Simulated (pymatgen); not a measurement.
# How thermal motion changes the powder pattern of KClO₃

KClO₃, trigonal, space group R3m (No. 160); a = 5.824 Å and c = 9.105 Å (computed by DFT). The lines were computed for Cu Kα radiation (1.5418 Å) by kinematic theory, once with the atoms at rest and then with B factors that average 1.00 Å², 2.01 Å² and 4.01 Å². Each pattern is scaled to its strongest line; the right panel compares each line with its height for atoms at rest, relative to the line at the lowest angle.

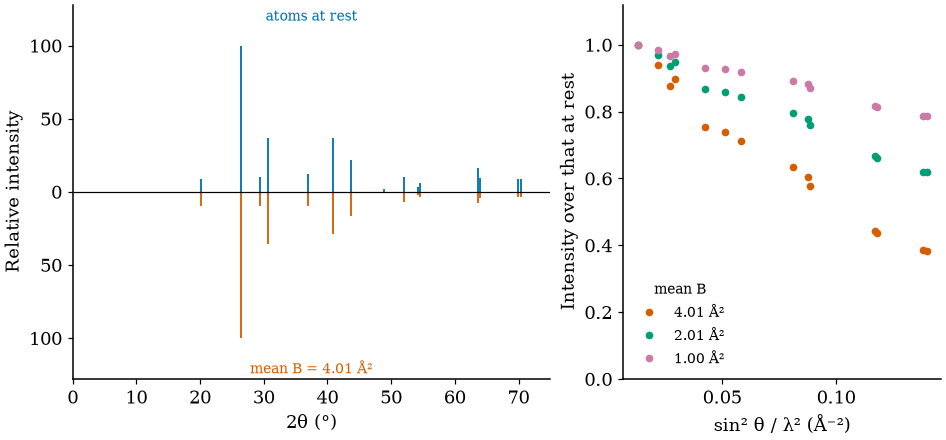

Thermal motion leaves every line where it is and weakens it by exp(−2B sin² θ/λ²), the more the higher the angle. (312) at 70.41°, the line at the highest angle that all runs share, keeps 38 % of its intensity when B averages 4.01 Å², measured against (101) at 20.13°. The formula with that mean B gives 36 %. Whether KClO₃ takes this structure at room conditions isn't tested here.

Run times and hardware (pymatgen, X-ray powder pattern, KClO3): 4 runs, 1.5 s each, on 1 thread of Arm Neoverse V1, shared host.
